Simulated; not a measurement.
# LiTaO3 (R3c): Ta_i (4-fold void), q = 0, part 2 of 2

How does the lattice of LiTaO3 (R3c) respond to Ta_i (4-fold void) at charge 0, and which states lie at the filling edge? The model is a cell of 80 host atoms with 1 Ta put in.

Plane-wave PAW DFT, PBEsol; relaxation and single points of a defect supercell.

So far: The structure; Relaxing the atoms, PBEsol.

## Step 2: Relaxing the atoms, PBEsol (continued)

Level of this step: plane-wave PAW DFT, PBEsol; relaxation of all atoms of a defect supercell.

Step by step:

| step | energy less that of the first step (eV) | largest force component (eV/Å) |
| --- | --- | --- |
| 1 | 0.0000 | 15.5805 |
| 2 | -6.6685 | 6.8557 |
| 3 | -8.9433 | 4.6358 |
| 4 | -10.0043 | 1.5436 |
| 5 | -10.0636 | 1.1787 |
| 6 | -10.1387 | 0.7513 |
| 7 | -10.1462 | 0.4663 |
| 8 | -10.2696 | 0.4520 |
| 9 | -10.0097 | 1.6342 |
| 10 | -10.3297 | 0.1410 |
| 11 | -10.3340 | 0.0519 |
| 12 | -10.3352 | 0.0281 |
| 13 | -10.3359 | 0.0241 |
| 14 | -10.3361 | 0.0251 |
| 15 | -10.3364 | 0.0220 |
| 16 | -10.3365 | 0.0160 |

Relaxation step 9 was tried and not accepted.

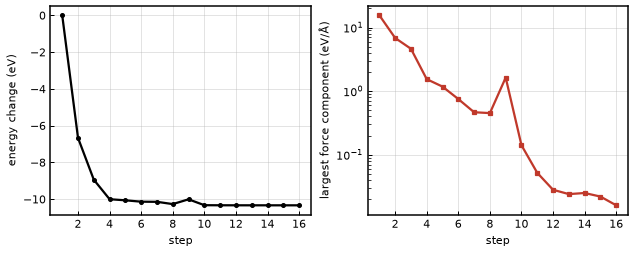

Energy and largest force along the relaxation.

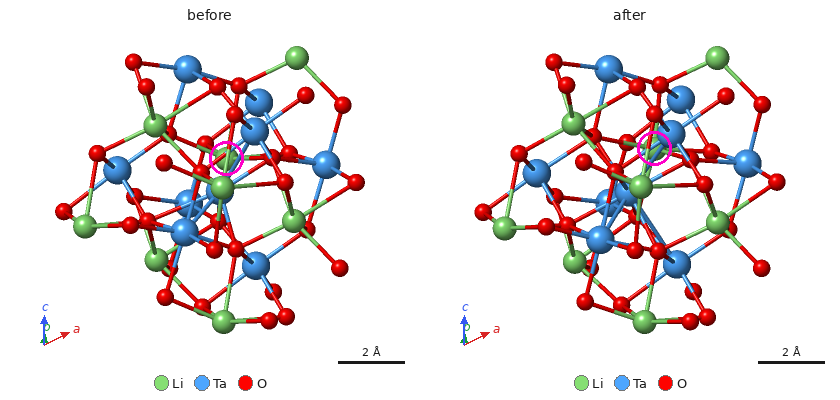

Before and after: the atoms that start within 5 Å of the centre. Li2, which moves most, is ringed if it is among them.

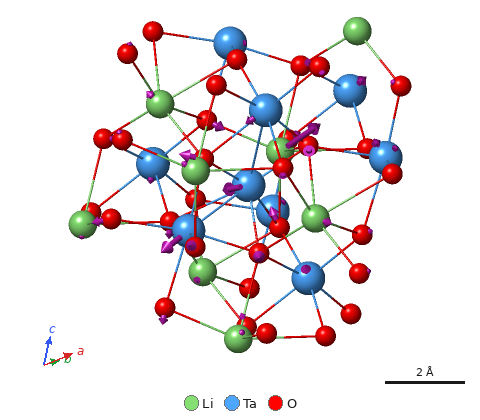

Displacements in the relaxation from the typed sites near the centre, exaggerated, the mean shift taken out; the longest in the cell stands for 0.63 Å.

The atoms that moved most (Å, from the sites as typed, ahead of the random displacement, the mean shift of all atoms taken out):

| atom | dx | dy | dz | length |
| --- | --- | --- | --- | --- |
| Li2 | 0.002 | 0.055 | 0.623 | 0.625 |
| Ta4 | 0.016 | -0.016 | -0.399 | 0.400 |
| Ta81 | -0.381 | -0.049 | 0.031 | 0.385 |
| Li1 | 0.004 | 0.003 | -0.269 | 0.269 |
| O10 | -0.079 | -0.162 | -0.126 | 0.220 |
| O27 | 0.022 | -0.179 | 0.032 | 0.183 |
| O48 | -0.143 | 0.078 | 0.075 | 0.179 |
| O5 | 0.122 | 0.010 | -0.123 | 0.174 |

The largest force component ends at 0.0160 eV/Å, within the tolerance of 0.02 eV/Å. The energy fell by 10.34 eV, counted from the randomly displaced start.

Neighbours of Ta81 at the end:

| atom | distance (Å) |
| --- | --- |
| O48 | 2.110 |
| O5 | 2.122 |
| O16 | 2.131 |
| O9 | 2.133 |
| O27 | 2.144 |
| O10 | 2.149 |
| Li2 | 2.400 |
| Ta4 | 2.525 |

## Step 3: Single point

Defect states can disperse in a cell of this size, so the energy is taken again at a 2×2×2 shifted mesh, on the relaxed structure. This run also reports how far each state near the gap is spread, and the spin density at the nuclei.

The sampling is now a 2×2×2 shifted mesh.

q0_M1.point/input.yaml

```yaml
crystal:
  checkpoint: "../q0_M1.relax.run"
  host: checkpoint
basis:
  ecutwfc: 420
  xc_grid: 2
hamiltonian:
  xc: pbesol
kpoints:
  mp_grid: { grid: [2, 2, 2], shift: [0.5, 0.5, 0.5] }
magnetization:
  spin_polarized: true
  initial_magnetization: 1
  spin_locking: { lock_magnetization: hard }
scf:
  occupations: { method: fermi_dirac, width: 0.01 }
  max_iter: 100
output:
  forces: true
  eigenvalues: true
  charged_corrections:
    epsilon: [5.06, 5.06, 5.17]
    static_epsilon: [42.66, 42.66, 37.55]
    defect_position: [0.37181, 0.285581, 0.319469]
  eigenstates: { localisation: true }
  populations: true
  efg: {}
  band_densities: [{ bands: [v1, v1] }, { bands: [c1, c1] }]
  write_density: true
  write_potential: true
  volumetric_format: npy
  elf: true
checkpoint:
  read: "../q0_M1.relax.run"
  write: "../q0_M1.point.run"
  compress: false
  write_wavefunctions: false
  write_every: 100000
```

The run is started by

```bash
$ dft run input.yaml --threads 4 --pin off --max-ram 14131MiB --backend cpu --events-out ev --progress --plain --runs-dir out
```

Numbers of over 12 decimals in the logs are rounded to 6 here.

What it wrote:

```text
[...]
crystal.checkpoint: the structure is that of <dir>, a `relax` run, at its step 16: its result, under pbesol at a charge of 0 e; 81 atoms read, 0 with a starting moment; crystal.structure_sha256 for this input is
Ta: output.efg is read without spin–orbit coupling, which moves field gradients at and beside such atoms by some per cent and up to a factor of two; PAW files take it under magnetization.noncollinear and magnetization.spin_orbit
[...]
Crystal: 81 atoms, lattice volume = 840.170 Å³
Basis set: ecut = 420 eV, 16399 PW (Γ), exchange–correlation on 150×150×150 points (8 copies of the dense FFT grid, shifted against one another)
Bands: 360, of which v1, the nominal top of the filled ones, is band 279 counted from 1 (278 counted from 0)
Symmetry: 1 space group operations
[...]
k-points: 4 of 8 (time reversal used)
[...]
Stability of the state it starts from, as read at its close in the collinear treatment: not read negative (Ritz values of 1 − χ₀K, real part plus size of imaginary part, from 1.0 to 1.4, by its mixing steps under no symmetry); [...]
Starting moments: Σ|m| = 1 μB on 81 of 81 sites; this step starts from the density that it was given
[...]
iter 1 solved again at ethr=2.81e-6 eV; its pass at ethr=3.10e-3 eV (dr2=1.56e-2 eV) is discarded
[...]
SCF iter   9: F=-196973.332550 eV  HF=-196973.332550 eV  |F-HF|=3.52e-9  |Δ(HF+E_count)|=   9.14e-9  Δρ=4.87e-7 (↑4.87e-7 ↓4.50e-7)  dr2=7.53e-9  dr2_m=2.70e-10  M=1.000 μB ∫|m|=1.075 μB  ethr=7.16e-12  ⟨swp⟩=7.0  Hψ=14309  notcnv=0
SCF 1 converged in 9 iterations: F = -196973.332550 eV  dr2 = 7.53e-9
[...]
SCF converged after 9 iterations
[...]
Magnetization: 1.0000 μB (279.0000 up, 278.0000 down)
Absolute magnetization: 1.0816 μB (∫|ρ↑−ρ↓|, with the PAW one-centre terms)
[...]
Per-site moments (μB) at R_I (Å): [(-9.206773954641255e-6, 0.811059), (0.000131403, 0.793232), (0.00116615, 0.779092), [... 78 left out ...]
Free energy (F): -196973.332550 eV
[...]
Internal energy: -196973.332544 eV  (E = F + TS)
E sigma→0 (E₀):  -196973.332547 eV
Entropy (-TS):   -0.000006 eV (-0.000 meV/atom)
Fermi energy:    11.720204 (↑ 11.852664, ↓ 11.711517) eV
[...]
--- Forces (eV/Å), atoms counted from 1 ---
  atom   1  Li    -0.00153740    -0.00166286     0.00549310
  atom   2  Li    -0.01068026    -0.00468359     0.00041376
  [... 1 atom left out ...]
  atom   4  Ta    -0.00609847     0.01842448    -0.01259937
  atom   5  O      0.00927429    -0.05457582    -0.00788332
  [... 3 atoms left out ...]
  atom   9  O      0.05010811     0.02666944    -0.03476025
  atom  10  O     -0.03633765    -0.00943148    -0.02116305
  [... 5 atoms left out ...]
  atom  16  O      0.00458886     0.00699841     0.00926000
  [... 6 atoms left out ...]
  atom  23  Ta     0.12817717     0.15137957     0.03852444
  [... 3 atoms left out ...]
  atom  27  O      0.01265763    -0.02462306     0.00364129
  [... 20 atoms left out ...]
  atom  48  O     -0.04134227    -0.03106452    -0.04690075
  [... 32 atoms left out ...]
  atom  81  Ta    -0.00223228     0.03517953     0.01741307
  max |Σ_I F_I| component: 3.43e-5 eV/Å
--- PAW observables at the nuclei: V_zz in 10²¹ V/m², potentials from the cell's mean, atoms counted from 1 ---
  [... 2 lines on atoms farther from the defect left out ...]
  atom   2  Li V_zz =    +0.239886   η = 0.0404   by run symmetry: allowed
            electrostatic potential = -174.278383 V   contact ρ = 93.142221 e/Å³   contact ρ_s (e/Å³): all electrons +0.000449, valence +0.000469
  [... 2 lines on atoms farther from the defect left out ...]
  atom   4  Ta V_zz =   -19.223812   η = 0.2552   by run symmetry: allowed
[...]
atom   5  O  V_zz =    +1.943782   η = 0.9958   by run symmetry: allowed
[...]
atom   9  O  V_zz =    -3.216002   η = 0.5351   by run symmetry: allowed
[...]
atom  10  O  V_zz =    -3.195893   η = 0.5813   by run symmetry: allowed
[...]
atom  16  O  V_zz =    -3.045884   η = 0.6928   by run symmetry: allowed
[...]
atom  23  Ta V_zz =    +8.368837   η = 0.5352   by run symmetry: allowed
[...]
atom  27  O  V_zz =    -2.685943   η = 0.5901   by run symmetry: allowed
[...]
atom  48  O  V_zz =    -2.182412   η = 0.6499   by run symmetry: allowed
[...]
atom  81  Ta V_zz =   -10.539570   η = 0.0925   by run symmetry: allowed
[...]
--- Band table (eV; the first three rows and the last of 8) ---
[...]
[... further k-points left out ...]
--- Löwdin populations: 81 sites ---
  site symbol       q [e]    m [muB]
     0     Li      2.2797     0.0001
     1     Li      2.2893     0.0002
  [... 1 atom left out ...]
     3     Ta     11.5840     0.0161
     4      O      6.7138     0.0446
  [... 3 atoms left out ...]
     8      O      6.7427     0.0145
     9      O      6.7253     0.0130
  [... 5 atoms left out ...]
    15      O      6.7182     0.0108
  [... 6 atoms left out ...]
    22     Ta     11.5559     0.1011
  [... 3 atoms left out ...]
    26      O      6.7099     0.0055
  [... 20 atoms left out ...]
    47      O      6.6954     0.0113
  [... 32 atoms left out ...]
    80     Ta     12.1649     0.3627
  spilling = 0.005294 (of n_electrons = 557.000000)
--- Band densities, each state counted as filled ---
  window                                       electrons  max residual (eV)  cut levels
  bands: [v1, v1]                    1.000000 + 1.000000             1.6e-4           0
  bands: [c1, c1]                    1.000000 + 1.000000             9.4e-5           0
```

Wall time 3.8 min (4 threads of Arm Neoverse V2, shared host); peak memory 5.9 GiB.

In the SCF lines HF is the Harris–Foulkes energy and dr2 the Hartree energy of the density residual, in eV; the loop may stop once dr2 is under the threshold and the program's other checks hold. Hψ counts applications of the Hamiltonian.

Under PBEsol at a 2×2×2 shifted mesh the largest force component on this structure is 0.18 eV/Å, so it isn't at rest in these settings.

States next to the filling edge at the first k-point, on the run's own zero (eigenstates.tsv). The participation number counts the atoms that a state is spread over, of 81; bands count from 0.

| spin | band | energy (eV) | occupation | participation | largest share on | share |
| --- | --- | --- | --- | --- | --- | --- |
| down | 272 | 7.983 | 1.00 | 26.9 | O19 | 0.10 |
| down | 273 | 8.026 | 1.00 | 18.5 | O76 | 0.16 |
| down | 274 | 8.063 | 1.00 | 29.5 | O76 | 0.09 |
| down | 275 | 8.101 | 1.00 | 19.7 | O80 | 0.12 |
| down | 276 | 10.727 | 1.00 | 8.3 | Ta81 | 0.26 |
| down | 277 | 11.618 | 1.00 | 9.8 | Ta81 | 0.24 |
| down | 278 | 11.914 | 0.00 | 15.8 | Ta81 | 0.18 |
| down | 279 | 12.105 | 0.00 | 28.9 | Ta64 | 0.08 |
| down | 280 | 12.150 | 0.00 | 29.2 | Ta33 | 0.07 |
| down | 281 | 12.190 | 0.00 | 24.6 | Ta73 | 0.09 |
| down | 282 | 12.235 | 0.00 | 31.3 | Ta33 | 0.06 |
| up | 273 | 8.020 | 1.00 | 18.9 | O76 | 0.16 |
| up | 274 | 8.058 | 1.00 | 29.4 | O78 | 0.09 |
| up | 275 | 8.097 | 1.00 | 19.6 | O80 | 0.13 |
| up | 276 | 10.640 | 1.00 | 8.4 | Ta81 | 0.27 |
| up | 277 | 11.522 | 1.00 | 9.2 | Ta81 | 0.25 |
| up | 278 | 11.636 | 1.00 | 10.8 | Ta81 | 0.25 |
| up | 279 | 12.070 | 0.00 | 25.9 | Ta64 | 0.08 |
| up | 280 | 12.119 | 0.00 | 24.8 | Ta64 | 0.08 |
| up | 281 | 12.173 | 0.00 | 25.4 | Ta64 | 0.08 |
| up | 282 | 12.202 | 0.00 | 27.6 | Ta74 | 0.07 |
| up | 283 | 12.235 | 0.00 | 23.8 | Ta3 | 0.09 |

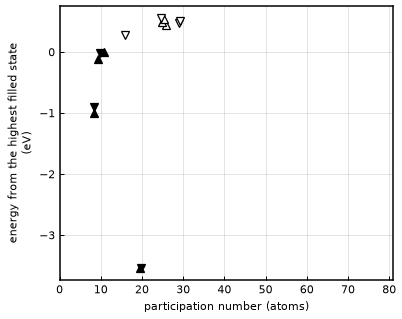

States next to the filling edge at the first k-point: energy against spread. Filled marks are occupied, open marks empty; triangles up and down are the spins.

Under PBEsol at the first k-point of a 2×2×2 shifted mesh, the highest filled state is spin up, spread over 11 of 81 atoms, and the lowest empty one, 0.28 eV above it, is spin down, spread over 16 of 81 atoms.

Löwdin populations of the atoms near the centre, and their excess over far atoms of the same element, which can also hold differences between inequivalent host sites (the log counts sites from 0):

| atom | distance from the centre (Å) | electrons | excess |
| --- | --- | --- | --- |
| Ta81 | 0.38 | 12.165 | 0.817 |
| O48 | 1.83 | 6.695 | -0.037 |
| O5 | 1.97 | 6.714 | -0.018 |
| O10 | 2.04 | 6.725 | -0.007 |
| O27 | 2.34 | 6.710 | -0.022 |
| O16 | 2.36 | 6.718 | -0.014 |
| O9 | 2.44 | 6.743 | 0.011 |
| Li2 | 2.47 | 2.289 | 0.010 |

The largest moments in the atoms' spheres: Ta81 0.16, Ta43 0.07, O5 0.04, Ta23 0.04, O9 0.01, O16 0.01 μB.

Isotropic hyperfine couplings from the contact spin densities (Fermi contact term with core polarisation, no dipolar part), the largest:

| atom | isotope | distance from the centre (Å) | contact spin density (e/Å³) | A (MHz) |
| --- | --- | --- | --- | --- |
| Ta81 | 181Ta | 0.38 | -1.13 | -90.7 |
| Ta14 | 181Ta | 3.94 | 0.672 | 54.0 |
| Ta43 | 181Ta | 3.38 | -0.608 | -48.8 |
| Ta23 | 181Ta | 2.55 | -0.291 | -23.4 |
| Ta44 | 181Ta | 3.63 | 0.217 | 17.4 |
| Ta4 | 181Ta | 2.53 | -0.184 | -14.8 |
| Ta74 | 181Ta | 6.02 | -0.0981 | -7.9 |
| Ta13 | 181Ta | 2.86 | -0.0962 | -7.7 |
| Ta64 | 181Ta | 5.11 | -0.0698 | -5.6 |
| Ta34 | 181Ta | 5.43 | 0.0636 | 5.1 |

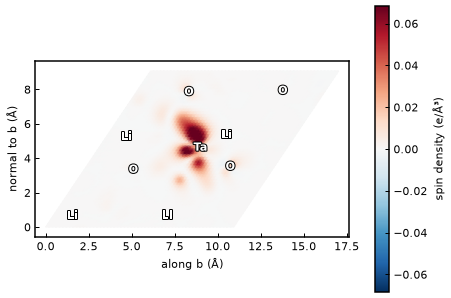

Spin density in the bc plane at fractional x = 0.372, through the centre, with atoms of Li and O and Ta within 0.45 Å of it.

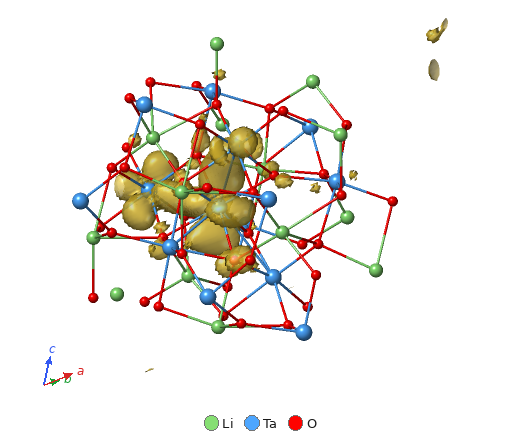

Surface of spin density = 0.017 e/Å³, which holds about 50 % of the integral of its size. Atoms within 5.5 Å of the centre are drawn. Bonds to atoms that aren't drawn are left out.

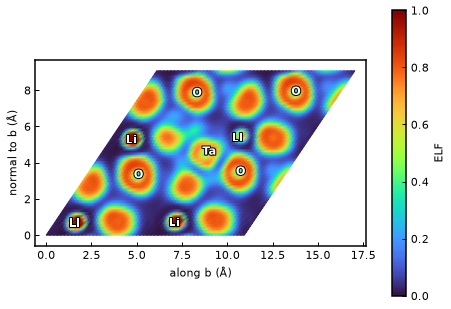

ELF in the bc plane at fractional x = 0.372, through the centre, with atoms of Li and O and Ta within 0.45 Å of it. It is the smooth field of the valence electrons, not physical close to the nuclei.

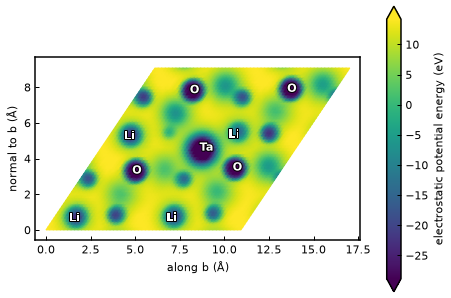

Electrostatic potential energy in the bc plane at fractional x = 0.372, through the centre, with atoms of Li and O and Ta within 0.45 Å of it. With pseudopotentials it is smooth inside the atoms' cores, unlike the true potential.

## Step 4: Outcome

| Property | Result |
| --- | --- |
| charge | 0 |
| total moment | 1.00 μB, locked in the input |
| energy gained in the first finished relaxation of this state as set up | 10.34 eV, from the start as set up |
| largest displacement from the places given at the start | 0.63 Å |
| neighbours of Ta81 | O 2.11, O 2.12, O 2.13, O 2.13, O 2.14, O 2.15 Å |
| highest filled state at the first k-point | spin up, spread over 11 of 81 atoms |
| lowest empty state at the first k-point | 0.28 eV above it, spin down, spread over 16 of 81 atoms |

What this shows: At charge 0 the cell relaxes by 10.34 eV from its start (a figure that depends in part on that start) in its first finished relaxation; after the last one (PBEsol) atoms stand up to 0.63 Å from the places given at the start; at the first k-point the highest filled state is spread over 11 of 81 atoms and the lowest empty one lies 0.28 eV above it. The energy fell by 10.337 eV from the randomly displaced start; against the sites as typed, Li2 ends farthest off, by 0.63 Å, once the mean shift is taken out. Limits: PBEsol makes the gap too small and tends to spread out bound carriers; spin–orbit coupling, which can matter with heavy atoms, is left out; force components of up to 0.18 eV/Å remain in a run at the final settings.

[Logs are printed without paths, hosts, clocks, repeated set-up lines and the standing remarks that a program may print on its own settings, such as how far it seeks lower states.]

[Hosts, paths, dates, database ids (printed as entryN), source tags and the programs' standing remarks are cut or masked in the printed files.]

[A defect's name tells the site on which it was built; relaxed atoms can leave that site.]

[For some hosts the program warned that the k-mesh of the response run may be too coarse for force constants and the static dielectric constant; such warnings are not shown here.]
